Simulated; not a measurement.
**Geometry relaxation of C3H9B**

C3H9B, computed with RKS PBE0-D4/def2-TZVP.

Figures and captions count atoms from 1; the log counts them from 0 in places.

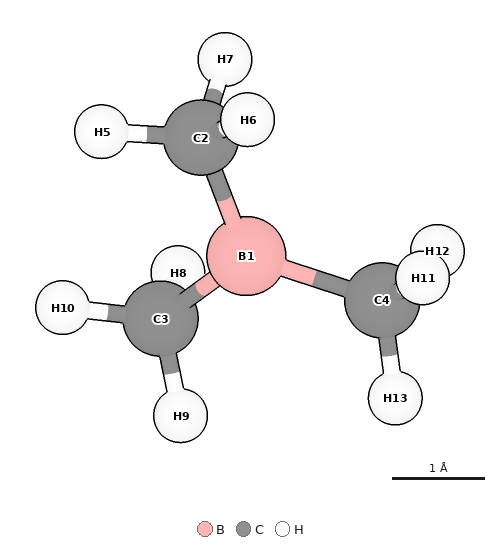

Figure 1. The input geometry (ball-and-stick view, seen at a tilt; atoms are numbered from 1 in the order of the input). Bond lengths as drawn: B–C 1.57 to 1.58 Å and C–H 1.09 to 1.10 Å.

The input:
```yaml
crystal:
  periodic: [false, false, false]
  atoms:
    - {symbol: B, position_ang: [-0.151487, -0.283966, -0.031249]}
    - {symbol: C, position_ang: [1.187696, -0.432855, 0.786121]}
    - {symbol: C, position_ang: [-0.146741, -0.534913, -1.579213]}
    - {symbol: C, position_ang: [-1.504488, -0.065172, 0.730781]}
    - {symbol: H, position_ang: [2.096727, -0.209056, 0.219783]}
    - {symbol: H, position_ang: [1.202499, 0.100730, 1.741230]}
    - {symbol: H, position_ang: [1.265878, -1.498664, 1.049114]}
    - {symbol: H, position_ang: [-0.307750, -1.613643, -1.727569]}
    - {symbol: H, position_ang: [-0.959555, -0.032873, -2.108751]}
    - {symbol: H, position_ang: [0.800906, -0.299315, -2.069143]}
    - {symbol: H, position_ang: [-1.403615, 0.462153, 1.682263]}
    - {symbol: H, position_ang: [-1.897814, -1.063850, 0.974773]}
    - {symbol: H, position_ang: [-2.274120, 0.423400, 0.129034]}
basis:
  gaussian: {orbitals: def2-TZVP}
hamiltonian: {xc: pbe0, dispersion: d4}
relax: {f_tol: 0.005, max_steps: 200}
```

Launch command:
```bash
dft run in.yaml --threads 8 --pin off --events-out ev --progress --plain --max-ram 19148MiB
```

The program's output:
```
Functional definition: PBE0
  name "PBE0"
  cite "Adamo & Barone, J. Chem. Phys. 110, 6158 (1999) doi:10.1063/1.478522"
  cite "Perdew, Burke & Ernzerhof, Phys. Rev. Lett. 77, 3865 (1996) doi:10.1103/PhysRevLett.77.3865"
  parent pbe
  parameter a = 0.25
  parameter kappa = 0.804
  parameter beta = 0.06672455060314922
  exchange = (1 - a)*pbe_x(kappa = kappa, mu = beta*pi^2/3) + a*exact_x
  correlation = pbe_c(beta = beta)
1105 factors; their error is unknown
mean field evaluation 1: about -3918.3066 eV, gradient 7.5e1 eV
mean field evaluation 2: about -3915.4395 eV, gradient 7.7e1 eV
mean field evaluation 4: about -3931.0248 eV, gradient 2.6e0 eV
mean field evaluation 8: about -3931.0431 eV, gradient 2.7e-2 eV
mean field evaluation 16: about -3931.0259 eV, gradient 2.6e-5 eV
mean field -3931.02590507 eV, -144.4625374664 hartree, gradient 2.6e-5 eV, S^2 0.000000; 0 other end points of the search recorded, 0 dependent functions left out
the calculation of the forces begins
reference -3931.02593700 eV, -144.4625386398 hartree; 16, 16 occupied and 162, 162 virtual orbitals, 1105 factors
relax step   1: F+E_penalty+E_count = -3931.19419590 eV  Δ(F+E_penalty+E_count) = +0.000e0 eV  max|allowed force component| = 2.231e-1 eV/Å  Δτ_max = 0.0000 Å  (26 SCF iters, accepted)
these checks for a lower state are left out or cut short: starts, cluster_reference, orbital_swaps, neighbouring_geometries, increment
1105 factors; their error is unknown
mean field -3931.02787409 eV, -144.4626098266 hartree, gradient 1.1e-5 eV, S^2 0.000000; 0 other end points of the search recorded, 0 dependent functions left out
the calculation of the forces begins
reference -3931.02790604 eV, -144.4626110005 hartree; 16, 16 occupied and 162, 162 virtual orbitals, 1105 factors
relax step   2: F+E_penalty+E_count = -3931.19614318 eV  Δ(F+E_penalty+E_count) = -1.947e-3 eV  max|allowed force component| = 8.989e-2 eV/Å  Δτ_max = 0.0166 Å  (28 SCF iters, accepted)
these checks for a lower state are left out or cut short: starts, cluster_reference, orbital_swaps, neighbouring_geometries, increment
1105 factors; their error is unknown
mean field -3931.02825530 eV, -144.4626238357 hartree, gradient 1.1e-5 eV, S^2 0.000000; 0 other end points of the search recorded, 0 dependent functions left out
the calculation of the forces begins
reference -3931.02828723 eV, -144.4626250091 hartree; 16, 16 occupied and 162, 162 virtual orbitals, 1105 factors
relax step   3: F+E_penalty+E_count = -3931.19655725 eV  Δ(F+E_penalty+E_count) = -4.141e-4 eV  max|allowed force component| = 2.135e-2 eV/Å  Δτ_max = 0.0063 Å  (29 SCF iters, accepted)
these checks for a lower state are left out or cut short: starts, cluster_reference, orbital_swaps, neighbouring_geometries, increment
1105 factors; their error is unknown
mean field evaluation 32: about -3931.0448 eV, gradient 4.3e-1 eV
mean field -3931.02829380 eV, -144.4626252504 hartree, gradient 1.1e-5 eV, S^2 0.000000; 0 other end points of the search recorded, 0 dependent functions left out
the calculation of the forces begins
reference -3931.02832572 eV, -144.4626264236 hartree; 16, 16 occupied and 162, 162 virtual orbitals, 1105 factors
relax step   4: F+E_penalty+E_count = -3931.19658128 eV  Δ(F+E_penalty+E_count) = -2.403e-5 eV  max|allowed force component| = 8.203e-3 eV/Å  Δτ_max = 0.0022 Å  (29 SCF iters, accepted)
these checks for a lower state are left out or cut short: starts, cluster_reference, orbital_swaps, neighbouring_geometries, increment
1105 factors; their error is unknown
mean field -3931.02829749 eV, -144.4626253862 hartree, gradient 1.1e-5 eV, S^2 0.000000; 0 other end points of the search recorded, 0 dependent functions left out
the calculation of the forces begins
reference -3931.02832942 eV, -144.4626265596 hartree; 16, 16 occupied and 162, 162 virtual orbitals, 1105 factors
relax step   5: F+E_penalty+E_count = -3931.19658402 eV  Δ(F+E_penalty+E_count) = -2.744e-6 eV  max|allowed force component| = 1.341e-3 eV/Å  Δτ_max = 0.0013 Å  (28 SCF iters, accepted)
1105 factors; their error is unknown
mean field evaluation 64: about -3931.0283 eV, gradient 2.3e-3 eV
```

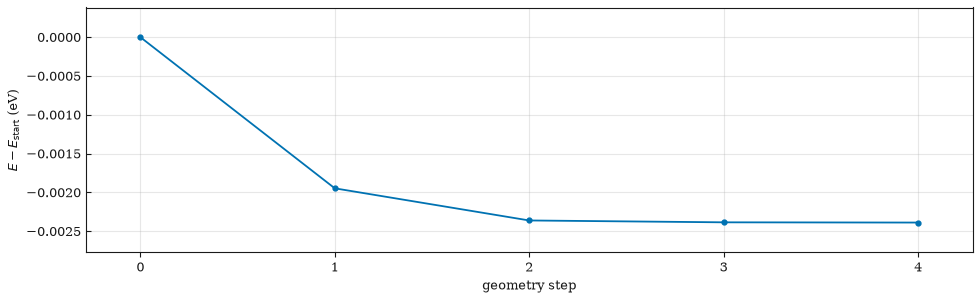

Figure 2. Progress of the relaxation, step by step (the first geometry is step 0 here and step 1 in the log).

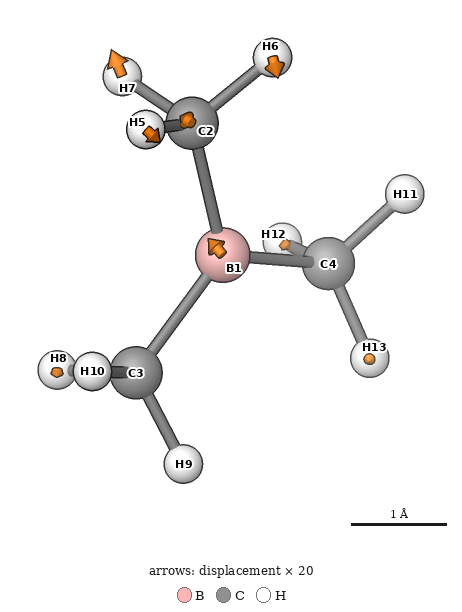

Figure 3. The starting structure with the displacements as orange arrows, magnified 20 times (ball-and-stick view, seen at a tilt). The two geometries are laid on each other by the best rigid fit. H7 moves most after the best rigid fit: 0.016 Å. Largest moves by element: H 0.016 Å, B 0.013 Å, C 0.010 Å. Distances before and after: B1–C2 1.576 → 1.570 Å. The energy falls by 0.002 eV in 4 geometry steps. Largest force component: 0.22 eV/Å at the start, 0.0013 eV/Å at the end. (Atoms are counted from 1 in the order of the input.)

```
mean field -3931.02829749 eV, -144.4626253862 hartree, gradient 1.1e-5 eV, S^2 0.000000; 1 other end points of the search recorded, 0 dependent functions left out
the calculation of the forces begins
reference -3931.02832942 eV, -144.4626265596 hartree; 16, 16 occupied and 162, 162 virtual orbitals, 1105 factors
Total energy: -3931.19661595 eV, -144.4688109754 hartree
Atom 0 at    -0.146399    -0.294513    -0.026115 Å, force     0.000228    -0.000115     0.000156 eV/Å
Atom 1 at     1.187900    -0.442691     0.788152 Å, force     0.001026    -0.000932     0.000508 eV/Å
Atom 2 at    -0.147411    -0.533274    -1.578184 Å, force    -0.001271    -0.000736    -0.000957 eV/Å
Atom 3 at    -1.503599    -0.064069     0.729412 Å, force    -0.001341    -0.000646    -0.000020 eV/Å
Atom 4 at     2.088523    -0.202180     0.217994 Å, force    -0.000586    -0.000132     0.000201 eV/Å
Atom 5 at     1.198902     0.108214     1.731788 Å, force    -0.000219    -0.000041    -0.000539 eV/Å
Atom 6 at     1.276493    -1.506013     1.058415 Å, force    -0.000525     0.001081    -0.000430 eV/Å
Atom 7 at    -0.307719    -1.611253    -1.732157 Å, force     0.000321     0.000934     0.000682 eV/Å
Atom 8 at    -0.962092    -0.031456    -2.106076 Å, force     0.000356    -0.000240     0.000483 eV/Å
Atom 9 at     0.800430    -0.297457    -2.068007 Å, force     0.000010     0.000314     0.000750 eV/Å
Atom 10 at    -1.402365     0.461480     1.682021 Å, force     0.000561    -0.000129    -0.000420 eV/Å
Atom 11 at    -1.902515    -1.060329     0.973903 Å, force     0.000829     0.000742    -0.000439 eV/Å
Atom 12 at    -2.272012     0.425518     0.126029 Å, force     0.000610    -0.000100     0.000025 eV/Å
Dipole moment:    -0.008198    -0.052240     0.005784 e Å
```

Trajectory as extended XYZ (Å, eV, eV/Å), 5 frames, from step=1 to step=5:
```
13
Properties=species:S:1:pos:R:3:forces:R:3 step=1 energy=-3931.19420
B    -0.1515   -0.2840   -0.0312    0.2231  -0.0795   0.1472
C     1.1877   -0.4329    0.7861   -0.0483  -0.0303  -0.0223
C    -0.1467   -0.5349   -1.5792   -0.0239   0.0322  -0.0318
C    -1.5045   -0.0652    0.7308   -0.0334   0.0355  -0.0154
H     2.0967   -0.2091    0.2198   -0.0589   0.0531   0.0303
H     1.2025    0.1007    1.7412    0.0053   0.0309  -0.0789
H     1.2659   -1.4987    1.0491   -0.0232  -0.0412  -0.0052
H    -0.3078   -1.6136   -1.7276   -0.0020   0.0147   0.0012
H    -0.9596   -0.0329   -2.1088   -0.0207  -0.0091  -0.0270
H     0.8009   -0.2993   -2.0691    0.0067  -0.0076   0.0064
H    -1.4036    0.4622    1.6823    0.0074  -0.0079   0.0050
H    -1.8978   -1.0638    0.9748    0.0026   0.0132  -0.0066
H    -2.2741    0.4234    0.1290   -0.0348  -0.0042  -0.0029
13
Properties=species:S:1:pos:R:3:forces:R:3 step=2 energy=-3931.19614
B    -0.1482   -0.2995   -0.0262    0.0729   0.0899   0.0246
C     1.1891   -0.4392    0.7882   -0.0322  -0.0586  -0.0071
C    -0.1480   -0.5344   -1.5780   -0.0045  -0.0169  -0.0091
C    -1.5040   -0.0652    0.7290   -0.0128  -0.0140   0.0054
H     2.0914   -0.2013    0.2189   -0.0230   0.0089   0.0040
H     1.2004    0.1075    1.7347   -0.0066   0.0032  -0.0239
H     1.2757   -1.5041    1.0561    0.0100   0.0096   0.0040
H    -0.3103   -1.6115   -1.7342    0.0012  -0.0057  -0.0108
H    -0.9613   -0.0297   -2.1053   -0.0026  -0.0023   0.0042
H     0.8004   -0.2979   -2.0662    0.0038  -0.0046   0.0004
H    -1.4011    0.4624    1.6802    0.0014  -0.0038   0.0043
H    -1.9044   -1.0603    0.9748   -0.0095  -0.0020   0.0073
H    -2.2715    0.4252    0.1252    0.0019  -0.0038  -0.0034
13
Properties=species:S:1:pos:R:3:forces:R:3 step=3 energy=-3931.19656
B    -0.1459   -0.2936   -0.0260   -0.0081  -0.0088  -0.0030
C     1.1882   -0.4412    0.7881   -0.0001  -0.0181   0.0035
C    -0.1474   -0.5338   -1.5778   -0.0008   0.0057  -0.0035
C    -1.5034   -0.0647    0.7293   -0.0022   0.0062  -0.0006
H     2.0890   -0.2004    0.2186    0.0010  -0.0023  -0.0009
H     1.1992    0.1082    1.7325   -0.0007  -0.0017   0.0018
H     1.2751   -1.5060    1.0562    0.0035   0.0214  -0.0022
H    -0.3105   -1.6112   -1.7320    0.0013  -0.0020   0.0030
H    -0.9609   -0.0303   -2.1060    0.0021   0.0006   0.0015
H     0.8011   -0.3000   -2.0672    0.0014  -0.0002  -0.0038
H    -1.4020    0.4607    1.6819   -0.0026   0.0011   0.0029
H    -1.9027   -1.0608    0.9734    0.0028  -0.0025   0.0002
H    -2.2719    0.4250    0.1260    0.0024   0.0005   0.0009
13
Properties=species:S:1:pos:R:3:forces:R:3 step=4 energy=-3931.19658
B    -0.1464   -0.2944   -0.0261   -0.0010  -0.0005  -0.0005
C     1.1880   -0.4425    0.7882   -0.0033   0.0022  -0.0024
C    -0.1475   -0.5334   -1.5783    0.0017   0.0020   0.0082
C    -1.5038   -0.0642    0.7294    0.0082  -0.0003  -0.0028
H     2.0886   -0.2014    0.2183    0.0009  -0.0004  -0.0015
H     1.1989    0.1080    1.7320   -0.0008   0.0004   0.0015
H     1.2766   -1.5058    1.0578    0.0008  -0.0024   0.0010
H    -0.3090   -1.6112   -1.7318   -0.0003  -0.0020  -0.0012
H    -0.9616   -0.0307   -2.1060   -0.0012   0.0005  -0.0021
H     0.8007   -0.2986   -2.0677    0.0003   0.0003  -0.0019
H    -1.4022    0.4613    1.6819   -0.0014   0.0008   0.0011
H    -1.9022   -1.0605    0.9737   -0.0016  -0.0016   0.0008
H    -2.2720    0.4254    0.1258   -0.0023   0.0010  -0.0001
13
Properties=species:S:1:pos:R:3:forces:R:3 step=5 energy=-3931.19658
B    -0.1464   -0.2945   -0.0261    0.0002  -0.0001   0.0002
C     1.1879   -0.4427    0.7882    0.0010  -0.0009   0.0005
C    -0.1474   -0.5333   -1.5782   -0.0013  -0.0007  -0.0010
C    -1.5036   -0.0641    0.7294   -0.0013  -0.0006   0.0000
H     2.0885   -0.2022    0.2180   -0.0006  -0.0001   0.0002
H     1.1989    0.1082    1.7318   -0.0002   0.0000  -0.0005
H     1.2765   -1.5060    1.0584   -0.0005   0.0011  -0.0004
H    -0.3077   -1.6113   -1.7322    0.0003   0.0009   0.0007
H    -0.9621   -0.0315   -2.1061    0.0004  -0.0002   0.0005
H     0.8004   -0.2975   -2.0680    0.0000   0.0003   0.0008
H    -1.4024    0.4615    1.6820    0.0006  -0.0001  -0.0004
H    -1.9025   -1.0603    0.9739    0.0008   0.0007  -0.0004
H    -2.2720    0.4255    0.1260    0.0006  -0.0001   0.0000
```

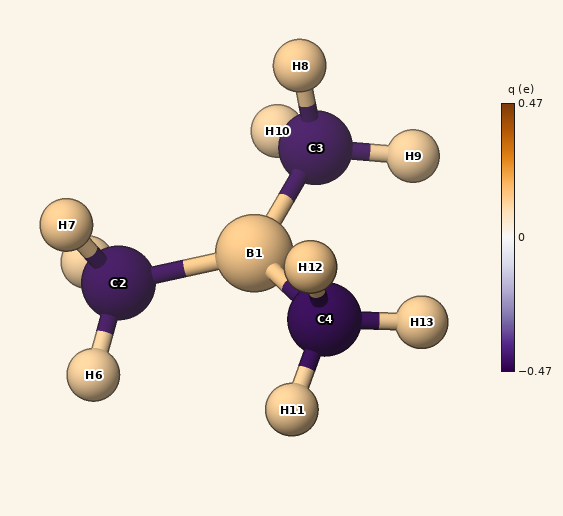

Figure 4. Mulliken charges, as the colour of each atom (ball-and-stick view, seen at a tilt; atoms are numbered from 1 in the order of the input). By element: B +0.15, C −0.45 and H +0.13 to +0.14 e.

Key numbers:

- outcome: converged
- total energy: −3931.1966 eV
- mean-field energy: −3931.0283 eV
- dispersion energy: −0.1683 eV
- SCF solution under orbital rotations: stable
- largest force (length of the vector) at the end: 0.002 eV/Å
- dipole moment: 0.26 D
- hardware: 8 threads of Arm Neoverse V1, 23 GiB of memory available, shared host
- wall time: 7 s (CPU time 49 s)
- peak memory: 0.66 GiB
